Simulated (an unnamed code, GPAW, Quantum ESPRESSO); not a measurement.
# The (100) face of zinc-blende GaAs (slab Ga8As7): surface electronic structure, part 2 of 8

Wanted: the bands by layer, the work function or ionisation potential, and valence spectra of the (100) face of zinc-blende GaAs (slab Ga8As7).

unnamed code, Quantum ESPRESSO 7.5 and GPAW 26.7.0; DFT, PBE, plane-wave PAW, default files, scalar-relativistic (the session's first sound run).

So far, work function, upper face (eV): step 3 (relaxing the atoms) 4.71.

### 4. Bands by layer

The main run: bands along the zone's path, each state's share in the top and middle regions, the DOS and the planar potential.

input.yaml

```yaml
crystal:
  lattice:
    - [3.9977696088, 0.0, 0.0]
    - [-3.9977696088, 3.9977696088, 0.0]
    - [0.0, 0.0, 32.78795]
  atoms:
    - { symbol: Ga, position: [1.0, 1.0, 0.8134402691] }
    - { symbol: As, position: [0.5, 1.0, 0.7641651212] }
    - { symbol: Ga, position: [1.0, 0.5, 0.7198984796] }
    - { symbol: As, position: [0.5, 0.5, 0.6752682572] }
    - { symbol: Ga, position: [1.0, 1.0, 0.6309299917] }
    - { symbol: As, position: [0.5, 1.0, 0.586216125] }
    - { symbol: Ga, position: [1.0, 0.5, 0.543108063] }
    - { symbol: As, position: [0.5, 0.5, 0.5] }
    - { symbol: Ga, position: [1.0, 1.0, 0.456891937] }
    - { symbol: As, position: [0.5, 1.0, 0.413783875] }
    - { symbol: Ga, position: [1.0, 0.5, 0.3690700083] }
    - { symbol: As, position: [0.5, 0.5, 0.3247317428] }
    - { symbol: Ga, position: [1.0, 1.0, 0.2801015204] }
    - { symbol: As, position: [0.5, 1.0, 0.2358348788] }
    - { symbol: Ga, position: [1.0, 0.5, 0.1865597309] }
kpoints:
  mp_grid: { grid: [14, 14, 1] }
scf:
  occupations: { method: fermi_dirac, width: 0.05 }
  n_extra_bands: 20
hamiltonian:
  xc: pbe
  pseudopotentials: { kind: paw }
output:
  forces: true
  write_potential: true
  volumetric_format: []
  dos:
    projected: true
    de: 0.05
    e_range: [-30, 12]
    method: { smearing: { sigma: 0.15, scheme: gaussian } }
  eigenstates:
    kpoints:
      - [0.5, 0.0, 0.0]
      - [0.45, 0.0, 0.0]
      - [0.4, 0.0, 0.0]
      - [0.35, 0.0, 0.0]
      - [0.3, 0.0, 0.0]
      - [0.25, 0.0, 0.0]
      # [... 28 more points ...]
      - [0.33333333, -0.33333333, 0.0]
      - [0.41666667, -0.41666667, 0.0]
    e_range: [-8.0, 4.0]
    unfold:
      supercell_matrix: [[1, 0, 0], [0, 1, 0], [0, 0, 1]]
      layers:
        axis: 3
        edges: [0.064564, 0.257968, 0.42859, 0.57141, 0.74203, 0.935435]
```

Command:

```sh
$ dft run input.yaml --threads 4 --pin off --max-ram 14336MiB --backend cpu --events-out ev --progress --plain --runs-dir out
```

Numbers of over 12 decimals in the logs are rounded to 6 here.

The program printed:

```text
[...]
Crystal: 15 atoms, lattice volume = 524.022 Å³
Basis set: ecut = 420 eV, 10261 PW (Γ), exchange–correlation on 54×80×450 points (8 copies of the dense FFT grid, shifted against one another)
Bands: 125, of which v1, the nominal top of the filled ones, is band 105 counted from 1 (104 counted from 0)
Symmetry: 8 space group operations
[...]
k-points: 36 of 196
[...]
SCF iter   1: F=—  HF=-64259.290903 eV  |F-HF|=—  |Δ(HF+E_count)|=         —  Δρ=2.34e-3  dr2=8.20e-2  ethr=1.77e-3  ⟨swp⟩=5.8  Hψ=15620  notcnv=0  defer=180
[...]
SCF iter  11: F=-64259.278597 eV  HF=-64259.278597 eV  |F-HF|=5.90e-8  |Δ(HF+E_count)|=   4.44e-8  Δρ=2.57e-6  dr2=9.12e-8  ethr=4.78e-11  ⟨swp⟩=14.2  Hψ=34796  notcnv=0
SCF 1 converged in 11 iterations: F = -64259.278597 eV  dr2 = 9.12e-8
[...]
SCF converged after 11 iterations
Free energy (F): -64259.278597 eV
[...]
Internal energy: -64259.216058 eV  (E = F + TS)
E sigma→0 (E₀):  -64259.247327 eV
Entropy (-TS):   -0.062540 eV (-4.169 meV/atom)
Fermi energy:    3.635046 eV
[...]
--- Forces (eV/Å), atoms counted from 1 ---
  atom   1  Ga     0.00000000     0.00000000     0.00737498
  atom   2  As    -0.00000000    -0.00000000    -0.01487018
  atom   3  Ga    -0.00000000    -0.00000000     0.01317605
  atom   4  As     0.00000000     0.00000000    -0.00925211
  atom   5  Ga    -0.00000000    -0.00000000     0.00687505
  atom   6  As     0.00000000     0.00000000     0.29444493
  atom   7  Ga    -0.00000000    -0.00000000     0.04396594
  atom   8  As     0.00000000     0.00000000    -0.00000000
  atom   9  Ga    -0.00000000     0.00000000    -0.04396594
  atom  10  As     0.00000000    -0.00000000    -0.29444493
  atom  11  Ga    -0.00000000    -0.00000000    -0.00687505
  atom  12  As     0.00000000     0.00000000     0.00925211
  atom  13  Ga    -0.00000000     0.00000000    -0.01317605
  atom  14  As    -0.00000000    -0.00000000     0.01487018
  atom  15  Ga     0.00000000    -0.00000000    -0.00737498
  max |Σ_I F_I| component: 3.47e-17 eV/Å
--- Band table (eV; the first three rows and the last of 36) ---
  k-point 0: bands = [... 101 lower, 3.1850, 3.5266, 3.5266, 3.7832, 4.9400, 5.1330, 5.2332, 5.5621, ... 16 higher]
  k-point 1: bands = [... 101 lower, 3.2097, 3.5181, 3.6656, 3.6952, 5.0741, 5.2673, 5.4414, 5.6936, ... 16 higher]
  k-point 2: bands = [... 101 lower, 3.1918, 3.4898, 3.5218, 3.6750, 5.2049, 5.4213, 5.5609, 5.7222, ... 16 higher]
  k-point 35: bands = [... 101 lower, 1.0387, 1.0848, 3.3664, 3.3664, 4.1875, 4.2108, 5.2920, 5.5001, ... 16 higher]
```

Wall time 4.1 min (4 threads of Arm Neoverse V2, shared host); peak memory 3.2 GiB; 16 min of CPU time.

This step gave:

| Item | Value |
| --- | --- |
| free energy | -64259.2786 eV |
| energy at zero smearing | -64259.2473 eV |
| smearing term TS | 0.06254 eV |
| Fermi energy | 3.635 eV |
| zero of energy | Fermi level |
| share of occupied states in no projected shell | 0.0022 of the occupied states in the window |
| DOS at the Fermi level | 7.071 states/eV/cell |
| work function, upper face | 4.716 eV |
| work function, lower face | 4.716 eV |

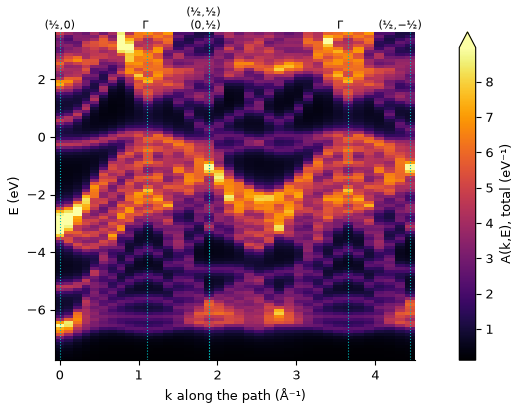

A(k,E), total over k along the path and E. Zero: Fermi level.

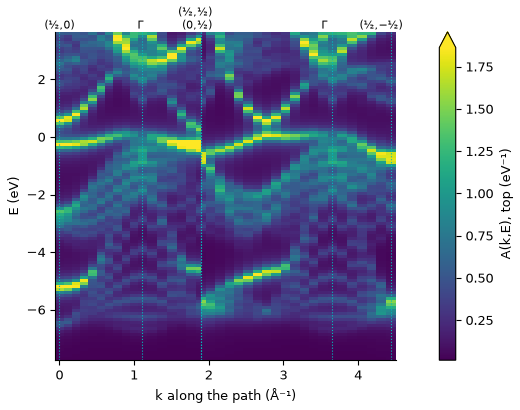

A(k,E), top over k along the path and E. Zero: Fermi level.

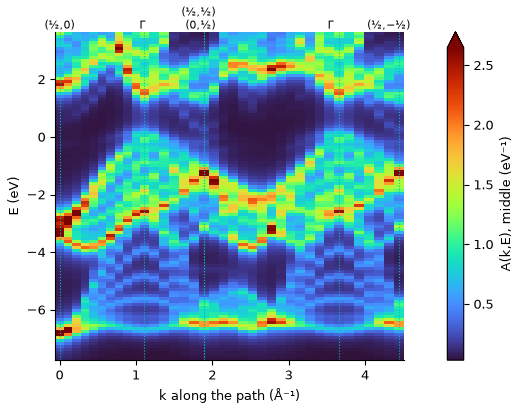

A(k,E), middle over k along the path and E. Zero: Fermi level.

Peaks of A(k,E) at the labelled points: for each region the eleven nearest the zero at most, each over 6 % of that point's highest, and the highest may be left out; weight and spread sum the levels within three half widths or 0.3 eV, so near peaks share levels. Peaks of the spectral function, the first 40 of 153 rows:

| point | weight on | E (eV) | A (1/eV) | weight near the peak | rms spread of levels (eV) |
| --- | --- | --- | --- | --- | --- |
| (½,0) | total | -6.54 | 8.915 | 6 | 0.135 |
| (½,0) | total | -5.22 | 4.534 | 2 | 0 |
| (½,0) | total | -2.96 | 12.41 | 13 | 0.269 |
| (½,0) | total | -0.26 | 4.541 | 2 | 0 |
| (½,0) | total | 0.56 | 4.596 | 2 | 0.012 |
| (½,0) | total | 1.86 | 7.703 | 4 | 0.091 |
| (½,0) | total | 2.56 | 5.976 | 4 | 0.175 |
| (½,0) | total | 3.22 | 3.359 | 4 | 0.323 |
| (½,0) | total | 3.6 | 4.811 | 3 | 0.182 |
| (½,0) | top | -6.48 | 0.557 | 0.25 | 0.035 |
| (½,0) | top | -5.22 | 2.076 | 0.969 | 0 |
| (½,0) | top | -2.58 | 1.348 | 0.833 | 0.135 |
| (½,0) | top | -0.26 | 1.878 | 0.851 | 0 |
| (½,0) | top | 0.56 | 1.994 | 0.909 | 0.012 |
| (½,0) | top | 1.86 | 0.485 | 0.211 | 0.085 |
| (½,0) | top | 2.56 | 0.727 | 0.475 | 0.169 |
| (½,0) | top | 3.22 | 0.509 | 0.488 | 0.297 |
| (½,0) | top | 3.6 | 0.541 | 0.391 | 0.192 |
| (½,0) | middle | -6.8 | 3.341 | 1.673 | 0.071 |
| (½,0) | middle | -3.26 | 3.576 | 2.842 | 0.215 |
| (½,0) | middle | -2.84 | 2.58 | 2.452 | 0.221 |
| (½,0) | middle | 1.86 | 2.633 | 1.46 | 0.093 |
| (½,0) | middle | 2.56 | 0.828 | 0.433 | 0.158 |
| (½,0) | middle | 3.22 | 0.83 | 0.921 | 0.26 |
| (½,0) | middle | 3.6 | 1.31 | 0.831 | 0.181 |
| Γ | total | -2.56 | 5.782 | 5 | 0.256 |
| Γ | total | -2.2 | 6.352 | 7 | 0.295 |
| Γ | total | -1.86 | 7.854 | 7 | 0.293 |
| Γ | total | -1.44 | 5.847 | 5 | 0.211 |
| Γ | total | -0.9 | 6.163 | 5 | 0.206 |
| Γ | total | -0.46 | 6.455 | 5 | 0.221 |
| Γ | total | -0.12 | 6.041 | 5 | 0.229 |
| Γ | total | 1.54 | 5.623 | 5 | 0.25 |
| Γ | total | 1.96 | 7.766 | 6 | 0.266 |
| Γ | total | 2.38 | 6.284 | 6 | 0.289 |
| Γ | total | 2.8 | 6.686 | 6 | 0.259 |
| Γ | top | -2.88 | 0.377 | 0.158 | 0.075 |
| Γ | top | -1.84 | 0.907 | 0.77 | 0.263 |
| Γ | top | -1.44 | 0.904 | 0.687 | 0.212 |
| Γ | top | -0.9 | 1.182 | 0.976 | 0.207 |

The DOS has structure finer than the step of the table below, so its rows give means over 2 eV, whole bins alone (the curve runs from -16.9 to 4.28 eV). Peaks (eV: height): total -14.7: 177; As 4p -6.4: 4.71, -2.1: 7.22, 2.6: 2.94; Ga 4p -10.4: 2.66, -2.5: 3.73, 0.0: 3.03, 0.6: 1.89; Ga 4s -6.4: 5.13, -5.2: 2.23, -0.1: 1.13, 2.5: 2.21; As 4s -14.8: 0.972, -10.4: 7.85, 2.6: 1.12.

DOS against E, zero at the Fermi level; means over each step; values in states/eV/cell:

| E (eV) | total | As 4p | Ga 4p | Ga 4s | As 4s | Ga 3d |
| --- | --- | --- | --- | --- | --- | --- |
| -14 | 38.3 | 0.0985 | 0.0297 | 0.00724 | 0.156 | 38.0 |
| -12 | 2.52 | 0.0793 | 0.448 | 0.517 | 1.41 | 0.0576 |
| -10 | 4.48 | 0.0705 | 0.979 | 0.366 | 2.91 | 0.145 |
| -8 | 0.00262 | 0.00115 | 1.4e-5 | 0.00141 | 2.1e-5 | 0 |
| -6 | 5.77 | 2.35 | 0.395 | 2.67 | 0.307 | 0.0162 |
| -4 | 4.48 | 2.21 | 1.09 | 0.875 | 0.259 | 0.0192 |
| -2 | 9.41 | 5.96 | 2.87 | 0.342 | 0.133 | 0.0434 |
| 0 | 3.96 | 1.85 | 1.56 | 0.440 | 0.0499 | 0.0149 |
| 2 | 6.37 | 1.45 | 2.54 | 1.24 | 0.659 | 0.00977 |

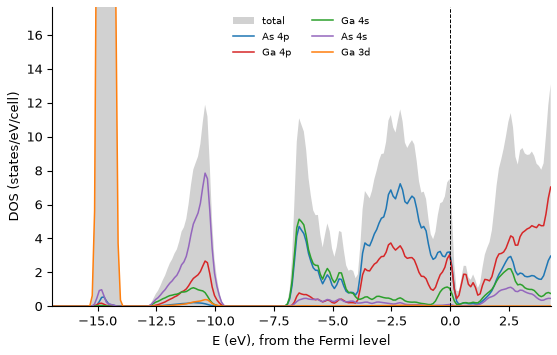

DOS, plotted against E. The peaks of deep states run off the scale.

Sums over each group's atoms; a table of it gives point samples, which can step over narrow peaks. The DOS of the group by E, zero at the Fermi level; 7 of 15 lines; values in states/eV:

| E (eV) | other layers: As 4p | other layers: Ga 4p | other layers: Ga 4s | other layers: As 4s | layer 2: As 4p | middle: As 4p | layer 3: Ga 4p |
| --- | --- | --- | --- | --- | --- | --- | --- |
| -15.0 | 0.121 | 0.0875 | 0.0209 | 0.393 | 0.00779 | 0.0481 | 0.00890 |
| -12.5 | 0.0107 | 0.0624 | 0.235 | 0.264 | 6.0e-4 | 0.00391 | 0.00471 |
| -10.0 | 0.0135 | 0.418 | 0.0580 | 1.32 | 0.00622 | 5.0e-4 | 0.160 |
| -7.5 | 0 | 0 | 0 | 0 | 0 | 0 | 0 |
| -5.0 | 0.875 | 0.176 | 1.05 | 0.222 | 0.356 | 0.111 | 0.0514 |
| -2.5 | 4.78 | 2.78 | 0.295 | 0.106 | 0.853 | 0.975 | 0.586 |
| 0.0 | 1.67 | 1.30 | 0.463 | 0.0501 | 0.859 | 0.100 | 0.233 |
| 2.5 | 2.08 | 2.95 | 1.91 | 0.807 | 0.235 | 0.538 | 0.414 |

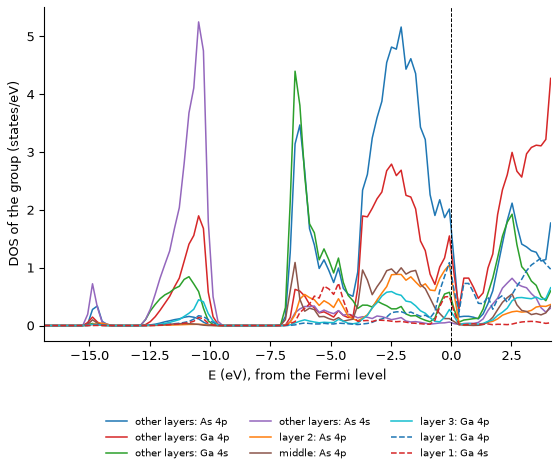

DOS of the group, plotted against E.

Simulated valence spectra by photon energy, shown to 13 eV, since a deeper line would dwarf them at some energies; the 100 % can be that line's tail at the edge; this run's widths, added to any smearing of the DOS itself: Gaussian 0.2 eV, Lorentzian 0.1 eV. Table of intensity by binding energy, zero at the Fermi level; values in % of the maximum within 13 eV:

| binding energy (eV) | 21.2 eV | 150 eV | 400 eV | 1486.7 eV | 9251.7 eV |
| --- | --- | --- | --- | --- | --- |
| -1 | 0.864 | 1.04 | 0.982 | 0.676 | 0.281 |
| 0 | 30.8 | 16.8 | 20.8 | 20.7 | 10.2 |
| 1 | 60.3 | 21.8 | 32.8 | 34.5 | 13.1 |
| 2 | 96.4 | 34.0 | 53.3 | 58.2 | 23.6 |
| 3 | 73.0 | 27.7 | 43.2 | 48.1 | 21.8 |
| 4 | 16.8 | 12.1 | 15.5 | 17.2 | 11.5 |
| 5 | 21.1 | 22.8 | 25.6 | 28.3 | 22.0 |
| 6 | 43.2 | 33.9 | 44.2 | 52.6 | 40.2 |
| 7 | 3.67 | 5.14 | 5.50 | 5.21 | 3.80 |
| 8 | 0.496 | 4.22 | 3.15 | 1.36 | 0.694 |
| 9 | 0.319 | 6.01 | 4.41 | 1.85 | 1.05 |
| 10 | 3.62 | 41.1 | 37.1 | 33.5 | 32.4 |
| 11 | 7.30 | 65.3 | 67.6 | 67.6 | 67.4 |
| 12 | - | 37.7 | 32.6 | 24.4 | 22.2 |

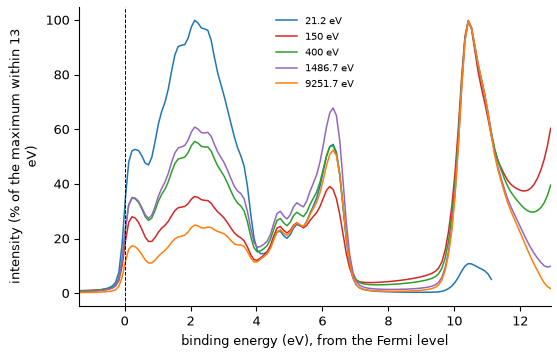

Intensity against binding energy.

Maxima picked by a test of local sharpness, so broad peaks and shoulders can be missing; peaks within 0.45 eV of a curve's cut are left out. Valence peaks, by row:

| photon energy (eV) | binding energy (eV) | height (% of the maximum within 13 eV) | main shell | its share (%) |
| --- | --- | --- | --- | --- |
| 21.2 | 10.45 | 10.89 | Ga 4p | 77.45 |
| 21.2 | 6.3 | 54.66 | As 4p | 94.9 |
| 21.2 | 5.25 | 25.21 | As 4p | 93.72 |
| 21.2 | 4.7 | 22.89 | As 4p | 92.37 |
| 21.2 | 2.15 | 100 | As 4p | 87.53 |
| 21.2 | 0.35 | 52.63 | As 4p | 82.49 |
| 150 | 14.65 | 13752 | Ga 3d | 99.97 |
| 150 | 10.45 | 100 | Ga 3d | 46.54 |
| 150 | 6.25 | 39.09 | Ga 4s | 48.36 |
| 150 | 5.2 | 25.78 | Ga 4s | 50.64 |
| 150 | 4.7 | 24.6 | Ga 4s | 49.29 |
| 150 | 2.15 | 35.47 | As 4p | 59.01 |
| 150 | 0.25 | 28.03 | As 4p | 40.74 |
| 400 | 14.7 | 10089 | Ga 3d | 99.94 |
| 400 | 10.45 | 100 | As 4s | 55.54 |
| 400 | 6.3 | 54.29 | Ga 4s | 43.25 |
| 400 | 5.25 | 29.61 | Ga 4s | 43.39 |
| 400 | 4.7 | 27.5 | Ga 4s | 42.3 |
| 400 | 2.15 | 55.63 | As 4p | 69.06 |
| 400 | 0.25 | 34.93 | As 4p | 52.53 |
| 1487 | 14.75 | 2436 | Ga 3d | 99.59 |
| 1487 | 10.45 | 100 | As 4s | 79.09 |
| 1487 | 6.3 | 67.8 | Ga 4s | 49.36 |
| 1487 | 5.25 | 33.12 | Ga 4s | 47.83 |
| 1487 | 4.7 | 30.18 | Ga 4s | 46.48 |
| 1487 | 2.5 | 58.92 | As 4p | 73.38 |
| 1487 | 2.15 | 60.88 | As 4p | 74.08 |
| 1487 | 0.25 | 35.13 | As 4p | 56.68 |
| 9252 | 14.75 | 115.6 | Ga 3d | 91.96 |
| 9252 | 10.45 | 100 | As 4s | 91.12 |
| 9252 | 6.35 | 52.36 | Ga 4s | 70.39 |
| 9252 | 5.25 | 25.66 | Ga 4s | 64.17 |
| 9252 | 4.7 | 23.3 | Ga 4s | 62.02 |
| 9252 | 2.55 | 24.22 | As 4p | 63.03 |
| 9252 | 2.15 | 25.01 | As 4p | 64.14 |
| 9252 | 0.25 | 17.4 | Ga 4s | 44.35 |

The planar mean, electrostatic potential oscillates, so the rows of the table below give means over windows of 2.91 Å about each position, cut where the curve ends. Its maxima inside the range that stand out by 2 % of the span (Å: eV): 7.7: 0.150, 10.6: -0.194, 13.6: -0.317, 14.6: -2.49, 16.5: -0.485, 18.2: -2.49, 19.2: -0.317, 22.2: -0.194, 25.1: 0.150. Its minima: 6.3: -2.28, 9.2: -2.25, 12.1: -2.43, 14.3: -2.64, 15.6: -2.69, 17.2: -2.69, 18.5: -2.64, 20.7: -2.43, 23.6: -2.25, 26.5: -2.28.

From the Fermi level. Table of planar mean, electrostatic potential by z; means over each step:

| z (Å) | planar mean, electrostatic potential (eV) |
| --- | --- |
| 1.46 | 4.71 |
| 4.37 | 3.40 |
| 7.28 | -1.33 |
| 10.19 | -1.67 |
| 13.10 | -1.85 |
| 16.01 | -2.03 |
| 18.91 | -1.90 |
| 21.83 | -1.72 |
| 24.73 | -1.36 |
| 27.65 | 1.60 |
| 30.55 | 4.71 |

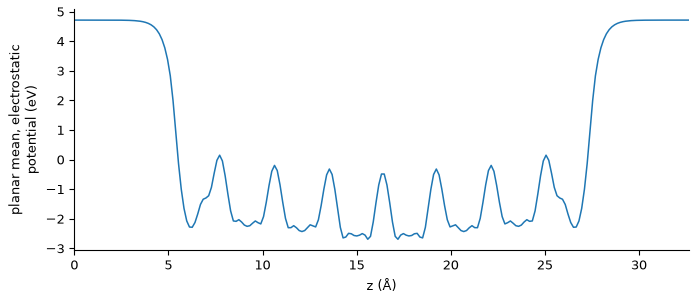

Planar mean, electrostatic potential, plotted against z.

The intensity has structure finer than the step of the table below, so its rows give means over 2 eV, whole bins alone (the curve runs from -16.9 to 1.38 eV). Peaks (eV: height): Ga K-beta valence -10.7: 41.1, -2.3: 100.0; Ga K-beta valence, E along x -10.6: 40.2, -2.3: 99.9; Ga K-beta valence, E along y -10.6: 40.2, -2.3: 99.9; Ga K-beta valence, E along z -10.7: 43.0, -2.3: 99.8; Ga L3-N1 -11.0: 28.5, -6.1: 100.0.

Shapes are the site's partial DOS without matrix elements, which overweights lines from ligand s bands. Intensity against emission energy less the core level's binding energy, zero at the Fermi level; means over each step; 7 of 10 lines; values in % of the unpolarised maximum:

| emission energy less the core level's binding energy (eV) | Ga K-beta valence | Ga K-beta valence, E along x | Ga K-beta valence, E along y | Ga K-beta valence, E along z | Ga L3-N1 | As K-beta valence | As K-beta valence, E along x |
| --- | --- | --- | --- | --- | --- | --- | --- |
| -14 | 6.78 | 6.65 | 6.65 | 7.04 | 2.71 | 3.46 | 3.43 |
| -12 | 24.3 | 23.7 | 23.7 | 25.4 | 19.0 | 4.82 | 4.81 |
| -10 | 31.9 | 31.5 | 31.5 | 32.9 | 15.9 | 7.37 | 7.33 |
| -8 | 14.2 | 14.1 | 14.1 | 14.4 | 15.8 | 17.5 | 17.2 |
| -6 | 24.7 | 24.8 | 24.8 | 24.6 | 83.0 | 44.3 | 43.5 |
| -4 | 58.3 | 58.4 | 58.4 | 58.0 | 39.0 | 66.1 | 65.5 |
| -2 | 92.8 | 91.8 | 91.8 | 94.4 | 16.8 | 94.4 | 95.6 |
| 0 | 47.5 | 40.3 | 40.3 | 60.7 | 11.8 | 49.6 | 51.9 |

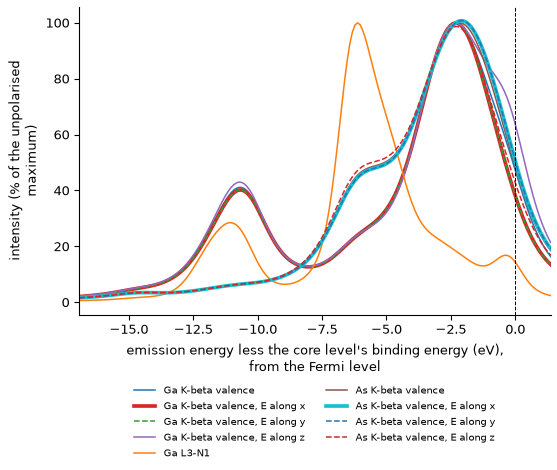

Intensity, plotted against emission energy less the core level's binding energy.

The spectra weight each projected shell by its atomic cross section (Dirac–Hartree–Slater) and angular factor, for unpolarised light with the analyser at 54.7° from the beam. Broadening, on top of any smearing of the DOS itself: a Gaussian of 0.2 eV and a Lorentzian of 0.1 eV plus 0 times the binding energy (full widths), Fermi edge at 20 K. Each atom is damped by exp[−depth/(λ cos θ)], θ = 30° from the normal, λ from the universal curve. Curves are cut 10 eV under the photon energy, above any shell that the free atom's threshold puts out of reach, or at the lower edge of the window: 11.2 eV at 21.2 eV, 16.9 eV at 150 eV, 16.9 eV at 400 eV, 16.9 eV at 1486.7 eV and 16.9 eV at 9251.7 eV. Dipole terms alone, which is rough above 3 keV; no background, satellites or final-state effects.

Share of each shell in the spectrum's area (%), by photon energy:

| shell | 21.2 eV | 150 eV | 400 eV | 1486.7 eV | 9251.7 eV |
| --- | --- | --- | --- | --- | --- |
| Ga 4s | 0.3 | 0.5 | 0.8 | 4.0 | 23.0 |
| Ga 4p | 13.0 | 0.2 | 0.5 | 1.9 | 3.2 |
| Ga 3d | 0.0 | 97.8 | 95.5 | 79.3 | 18.4 |
| As 4s | 0.1 | 0.7 | 1.2 | 6.3 | 39.2 |
| As 4p | 86.6 | 0.8 | 2.0 | 8.5 | 16.3 |

Cross sections used, in Mb an electron:

| shell | 21.2 eV | 150 eV | 400 eV | 1486.7 eV | 9251.7 eV |
| --- | --- | --- | --- | --- | --- |
| Ga 4s | 0.0091 | 0.022 | 0.0054 | 5.8e-4 | 1.2e-5 |
| Ga 4p | 0.35 | 0.0076 | 0.0027 | 2.1e-4 | 1.3e-6 |
| Ga 3d | - | 0.57 | 0.083 | 0.0015 | 1.2e-6 |
| As 4s | 0.0061 | 0.034 | 0.0084 | 9.1e-4 | 2.0e-5 |
| As 4p | 1.3 | 0.017 | 0.0060 | 5.2e-4 | 3.5e-6 |

(Continued in part 3 of 8.)

[Logs are printed without paths, hosts, clocks, repeated set-up lines and the standing remarks that a program may print on its own settings, such as how far it seeks lower states.]

[Hosts, paths, dates, database ids (printed as entryN), source tags and the programs' standing remarks are cut or masked in the printed files.]

[Maps of the electrostatic potential energy from the unnamed code leave out the sawtooth potential of an applied field or a dipole correction, so their vacuum need not be flat; work functions include it.]
